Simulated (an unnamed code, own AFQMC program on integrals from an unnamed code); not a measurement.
# CH₂Al (doublet): quantum Monte Carlo beside coupled cluster at scale of all distances = 2.015, cc-pVDZ

How near does AFQMC come to the top of the ladder for CH₂Al (doublet)?

Method: cc-pVDZ, frozen cores; program: unnamed code, Gaussian basis, and an in-house AFQMC program on its integrals; all values are calculated.

The runs, in order: PBE (unrestricted); r2SCAN (unrestricted); PBE0 (unrestricted); B3LYP (unrestricted); wB97M-V (unrestricted); B2PLYP (unrestricted); CCSD(T) on UHF; CCSDT(Q) on UHF; Phaseless AFQMC, CISD trial on UHF; Phaseless AFQMC, single-determinant trial on UHF.

## Step 1: The system

The geometry derives from a PBE0/def2-TZVP stationary point (not a proven minimum). All distances are scaled together.

4 atoms, charge 0, spin multiplicity 2.

Atoms are counted from 1 here; the program's logs count them from 0.

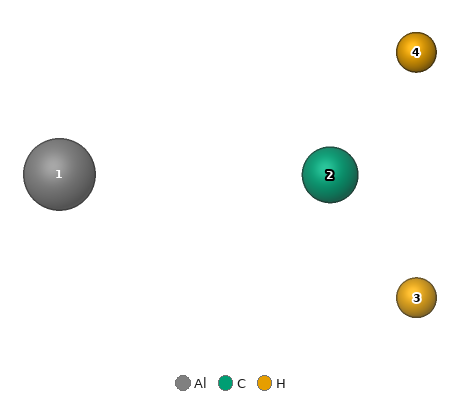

The geometry (aluminium grey, carbon teal, hydrogen amber); atoms are numbered from 1 in the order of the file.

## Step 2: PBE (unrestricted)

in.yaml

```yaml
crystal:
  periodic: [false, false, false]
  atoms:
    - {symbol: Al, position_ang: [0.000000, 0.000000, 1.420492]}
    - {symbol: C, position_ang: [0.000000, 0.000000, -2.550495]}
    - {symbol: H, position_ang: [0.000000, -1.805698, -3.816616]}
    - {symbol: H, position_ang: [0.000000, 1.805698, -3.816616]}
basis:
  gaussian: {orbitals: cc-pVDZ}
magnetization: {spin_polarized: true, initial_magnetization: 1}
hamiltonian: {xc: {name: PBE}}
output: {orbitals: {seedname: orbitals}}
```

Command:

```bash
$ dft run in.yaml --threads 1 --pin off --events-out ev --progress --plain --max-ram 1382MiB
```

The log of the run:

```text
Functional definition: PBE
  name "PBE"
  cite "Perdew, Burke & Ernzerhof, Phys. Rev. Lett. 77, 3865 (1996) doi:10.1103/PhysRevLett.77.3865"
  parent pbe
  parameter kappa = 0.804
  parameter beta = 0.06672455060314922
  exchange = pbe_x(kappa = kappa, mu = beta*pi^2/3)
  correlation = pbe_c(beta = beta)
549 factors; their error is unknown
mean field evaluation 1: about -7645.5196 eV, gradient 1.6e1 eV
mean field evaluation 2: about -7476.0594 eV, gradient 7.0e1 eV
mean field evaluation 4: about -7642.8427 eV, gradient 1.9e1 eV
mean field evaluation 8: about -7648.7957 eV, gradient 7.1e-1 eV
mean field evaluation 16: about -7648.8268 eV, gradient 1.1e-5 eV
mean field evaluation 32: about -7454.2503 eV, gradient 6.4e1 eV
mean field evaluation 64: about -7647.9092 eV, gradient 3.2e-4 eV
mean field evaluation 96: about -7648.2874 eV, gradient 1.1e0 eV
mean field evaluation 128: about -7647.0403 eV, gradient 1.3e1 eV
mean field evaluation 160: about -7644.7994 eV, gradient 1.4e1 eV
mean field evaluation 192: about -7648.5952 eV, gradient 4.5e0 eV
mean field evaluation 224: about -7648.0072 eV, gradient 3.1e-1 eV
mean field -7648.82682359 eV, -281.0892012059 hartree, gradient 2.4e-6 eV, S^2 1.481660; 18 other end points of the search recorded, 0 dependent functions left out
reference -7648.82687070 eV, -281.0892029372 hartree; 11, 10 occupied and 31, 32 virtual orbitals, 549 factors
Total energy: -7648.82687070 eV, -281.0892029372 hartree
```

Run time: 12 s. Hardware: 1 thread of Intel Xeon Platinum 8259CL at 2.50GHz (Skylake/Cascade Lake), shared host.

From the report: ⟨S²⟩ of the determinant 1.482 (pure doublet: 0.75). The determinant is far from a pure spin state, so its energy mixes those of several spin states (harmless only where they are near-degenerate, as at dissociation).

## Step 3: r2SCAN (unrestricted)

Edit in.yaml of step 2 so:

```diff
@@ -10,3 +10,2 @@
 magnetization: {spin_polarized: true, initial_magnetization: 1}
-hamiltonian: {xc: {name: PBE}}
-output: {orbitals: {seedname: orbitals}}
+hamiltonian: {xc: {name: r2SCAN}}
```

The command is unchanged.

The log of the run, shortened:

```text
Functional definition: r2SCAN
  name "r2SCAN"
  cite "Furness, Kaplan, Ning, Perdew & Sun, J. Phys. Chem. Lett. 11, 8208 (2020) doi:10.1021/acs.jpclett.0c02405"
  cite "Furness, Kaplan, Ning, Perdew & Sun, J. Phys. Chem. Lett. 11, 9248 (2020) doi:10.1021/acs.jpclett.0c03077"
  parent r2scan
[...]
549 factors; their error is unknown
[...]
mean field -7652.38878102 eV, -281.2201007269 hartree, gradient 5.5e-6 eV, S^2 1.971461; 16 other end points of the search recorded, 0 dependent functions left out
reference -7652.38879715 eV, -281.2201013200 hartree; 11, 10 occupied and 31, 32 virtual orbitals, 549 factors
Total energy: -7652.38879715 eV, -281.2201013200 hartree
```

It took 25 s on 1 thread of Intel Xeon Platinum 8259CL at 2.50GHz (Skylake/Cascade Lake), shared host.

From the report: ⟨S²⟩ of the determinant 1.971 (pure doublet: 0.75). The determinant is far from a pure spin state, so its energy mixes those of several spin states (harmless only where they are near-degenerate, as at dissociation).

## Step 4: PBE0 (unrestricted)

Edit in.yaml of step 3 so:

```diff
@@ -10,2 +10,3 @@
 magnetization: {spin_polarized: true, initial_magnetization: 1}
-hamiltonian: {xc: {name: r2SCAN}}
+hamiltonian: {xc: {name: PBE0}}
+output: {orbitals: {seedname: orbitals}}
```

Launched as before.

The log of the run, shortened:

```text
Functional definition: PBE0
  name "PBE0"
  cite "Adamo & Barone, J. Chem. Phys. 110, 6158 (1999) doi:10.1063/1.478522"
  cite "Perdew, Burke & Ernzerhof, Phys. Rev. Lett. 77, 3865 (1996) doi:10.1103/PhysRevLett.77.3865"
  parent pbe
[...]
399 factors; integrals over basis functions are off by at most 1.1e-3 eV
[...]
mean field -7649.08723940 eV, -281.0987713104 hartree, gradient 5.9e-6 eV, S^2 2.029944; 15 other end points of the search recorded, 0 dependent functions left out
reference -7649.08727532 eV, -281.0987726304 hartree; 11, 10 occupied and 31, 32 virtual orbitals, 399 factors
Total energy: -7649.08727532 eV, -281.0987726304 hartree
```

Wall time 13 s (1 thread of Intel Xeon Platinum 8259CL at 2.50GHz (Skylake/Cascade Lake), shared host).

From the report: ⟨S²⟩ of the determinant 2.030 (pure doublet: 0.75). The determinant is far from a pure spin state, so its energy mixes those of several spin states (harmless only where they are near-degenerate, as at dissociation).

## Step 5: B3LYP (unrestricted)

Edit in.yaml of step 4 so:

```diff
@@ -10,3 +10,2 @@
 magnetization: {spin_polarized: true, initial_magnetization: 1}
-hamiltonian: {xc: {name: PBE0}}
-output: {orbitals: {seedname: orbitals}}
+hamiltonian: {xc: {name: B3LYP}}
```

Launched as before.

The log of the run, shortened:

```text
Functional definition: B3LYP
  name "B3LYP"
  cite "Stephens, Devlin, Chabalowski & Frisch, J. Phys. Chem. 98, 11623 (1994) doi:10.1021/j100096a001"
  cite "Becke, Phys. Rev. A 38, 3098 (1988) doi:10.1103/PhysRevA.38.3098"
  cite "Lee, Yang & Parr, Phys. Rev. B 37, 785 (1988) doi:10.1103/PhysRevB.37.785"
  cite "Vosko, Wilk & Nusair, Can. J. Phys. 58, 1200 (1980) doi:10.1139/p80-159"
[...]
399 factors; integrals over basis functions are off by at most 1.1e-3 eV
[...]
mean field -7654.60712586 eV, -281.3016233963 hartree, gradient 4.9e-6 eV, S^2 1.839543; 14 other end points of the search recorded, 0 dependent functions left out
reference -7654.60741468 eV, -281.3016340103 hartree; 11, 10 occupied and 31, 32 virtual orbitals, 399 factors
Total energy: -7654.60741468 eV, -281.3016340103 hartree
```

Wall time 12 s (1 thread of Intel Xeon Platinum 8259CL at 2.50GHz (Skylake/Cascade Lake), shared host).

From the report: ⟨S²⟩ of the determinant 1.840 (pure doublet: 0.75). The determinant is far from a pure spin state, so its energy mixes those of several spin states (harmless only where they are near-degenerate, as at dissociation).

## Step 6: wB97M-V (unrestricted)

Edit in.yaml of step 5 so:

```diff
@@ -10,2 +10,3 @@
 magnetization: {spin_polarized: true, initial_magnetization: 1}
-hamiltonian: {xc: {name: B3LYP}}
+hamiltonian: {xc: {name: wB97M-V}}
+output: {orbitals: {seedname: orbitals}}
```

Launched as before.

The log of the run, shortened:

```text
Functional definition: wB97M-V
  name "wB97M-V"
  cite "Mardirossian & Head-Gordon, J. Chem. Phys. 144, 214110 (2016) doi:10.1063/1.4952647"
  cite "Becke, J. Chem. Phys. 107, 8554 (1997) doi:10.1063/1.475007"
  cite "Vydrov & Van Voorhis, J. Chem. Phys. 133, 244103 (2010) doi:10.1063/1.3521275"
  # Of w^i u^j: cxij and so on, Table III.
[...]
  gx(w, u) = 1 - cx + cx01*u + cx10*w
  gss(w, u) = css00 + css04*u^4 + css10*w + css20*w^2 + css43*w^4*u^3
  gos(w, u) = cos00 + cos10*w + (cos20 + cos21*u)*w^2 + (cos60 + cos61*u)*w^6
[...]
      + integral(e_c_pw_mod_opposite_spin*gos(b97_w_opposite, b97_u_opposite)) + vv10(b, c)
399 factors; integrals over basis functions are off by at most 1.1e-3 eV
145 factors; integrals over basis functions are off by at most 2.4e-5 eV
[...]
mean field -7652.29277231 eV, -281.2165724722 hartree, gradient 3.7e-6 eV, S^2 1.986362; 10 other end points of the search recorded, 0 dependent functions left out
reference -7652.29281590 eV, -281.2165740741 hartree; 11, 10 occupied and 31, 32 virtual orbitals, 399 factors
Total energy: -7652.29281590 eV, -281.2165740741 hartree
```

Wall time 36 s (1 thread of Intel Xeon Platinum 8259CL at 2.50GHz (Skylake/Cascade Lake), shared host).

From the report: ⟨S²⟩ of the determinant 1.986 (pure doublet: 0.75). The determinant is far from a pure spin state, so its energy mixes those of several spin states (harmless only where they are near-degenerate, as at dissociation).

## Step 7: B2PLYP (unrestricted)

Edit in.yaml of step 6 so:

```diff
@@ -10,3 +10,3 @@
 magnetization: {spin_polarized: true, initial_magnetization: 1}
-hamiltonian: {xc: {name: wB97M-V}}
-output: {orbitals: {seedname: orbitals}}
+hamiltonian: {xc: {name: B2PLYP}}
+correlation: {electrons: outside_noble_gas}
```

The command is unchanged.

The log of the run, shortened:

```text
Functional definition: B2PLYP
  name "B2PLYP"
  cite "Grimme, J. Chem. Phys. 124, 034108 (2006) doi:10.1063/1.2148954"
  cite "Becke, Phys. Rev. A 38, 3098 (1988) doi:10.1103/PhysRevA.38.3098"
  cite "Lee, Yang & Parr, Phys. Rev. B 37, 785 (1988) doi:10.1103/PhysRevB.37.785"
[...]
399 factors; integrals over basis functions are off by at most 1.1e-3 eV
[...]
mean field -7648.03347566 eV, -281.0600462071 hartree, gradient 1.8e-6 eV, S^2 2.288104; 17 other end points of the search recorded, 0 dependent functions left out
6 core orbitals not correlated: weight in the atoms' cores, before any rotation towards them, 1.000 or more for the frozen orbitals, at most 0.000 for the correlated occupied ones
reference -7648.03365789 eV, -281.0600529041 hartree; 5, 4 occupied and 31, 32 virtual orbitals, 399 factors
second order -3.86191956 eV of doubles, -0.00000000 eV of singles
Total energy: -7649.07637617 eV, -281.0983720941 hartree
```

Wall time 18 s (1 thread of Intel Xeon Platinum 8259CL at 2.50GHz (Skylake/Cascade Lake), shared host).

From the report: ⟨S²⟩ of the determinant 2.288 (pure doublet: 0.75). The determinant is far from a pure spin state, so its energy mixes those of several spin states (harmless only where they are near-degenerate, as at dissociation).

## Step 8: CCSD(T) on UHF

Edit in.yaml of step 7 so:

```diff
@@ -10,3 +10,2 @@
 magnetization: {spin_polarized: true, initial_magnetization: 1}
-hamiltonian: {xc: {name: B2PLYP}}
-correlation: {electrons: outside_noble_gas}
+correlation: {method: ccsd_t, electrons: outside_noble_gas, hamiltonian_folder: ham}
```

Same command.

The log of the run, shortened:

```text
Functional definition: HF
  name "HF"
  cite "Fock, Z. Phys. 61, 126 (1930) doi:10.1007/BF01340294"
  parent pbe
[...]
399 factors; integrals over basis functions are off by at most 1.1e-3 eV
[...]
mean field -7634.55335886 eV, -280.5646610519 hartree, gradient 2.3e-6 eV, S^2 2.600215; 72 other end points of the search recorded, 0 dependent functions left out
determinant -7634.55335886 eV, -280.5646610519 hartree, with singles and doubles -7638.27392344 eV, -280.7013892783 hartree
determinant -7634.53418598 eV, -280.5639564615 hartree, with singles and doubles -7638.29156730 eV, -280.7020376783 hartree
determinant -7634.52622854 eV, -280.5636640311 hartree, with singles and doubles -7638.29015250 eV, -280.7019856855 hartree
determinant -7634.52076246 eV, -280.5634631565 hartree, with singles and doubles -7638.11851703 eV, -280.6956781981 hartree
[...]
determinant -7632.59909505 eV, -280.4928431818 hartree, with singles and doubles -7638.04983191 eV, -280.6931540664 hartree
determinant -7631.45690563 eV, -280.4508684946 hartree, with singles and doubles -7637.94648010 eV, -280.6893559576 hartree
6 core orbitals not correlated: weight in the atoms' cores, before any rotation towards them, 1.000 or more for the frozen orbitals, at most 0.000 for the correlated occupied ones
reference -7634.53418598 eV, -280.5639564615 hartree; 5, 4 occupied and 31, 32 virtual orbitals, 399 factors
second order -2.45598875 eV of doubles, -0.00000000 eV of singles
cycle   1  -3.89995736 eV  change   -1.9e-6 eV  update   4.4e-6
[...]
cycle   6  -3.89992652 eV  change    4.3e-6 eV  update   1.1e-6
perturbative correction -0.17525953 eV, -0.0064406689 hartree
WARN: the results are in doubt because among natural orbitals full CI differs from the method by -0.126 eV
Total energy: -7638.60937202 eV, -280.7137167864 hartree
In doubt: among natural orbitals full CI differs from the method by -0.126 eV
```

Wall time 44 s (1 thread of Intel Xeon Platinum 8259CL at 2.50GHz (Skylake/Cascade Lake), shared host).

From the report: ⟨S²⟩ of the determinant 2.504 (pure doublet: 0.75); correlation -4.0752 eV; T1 0.069; largest double amplitude 0.18. The determinant is far from a pure spin state, so its energy mixes those of several spin states (harmless only where they are near-degenerate, as at dissociation). The program marks this result as in doubt; its last lines say why.

This run also writes the integrals to the folder ham.

(Continued in part 2 of 2.)
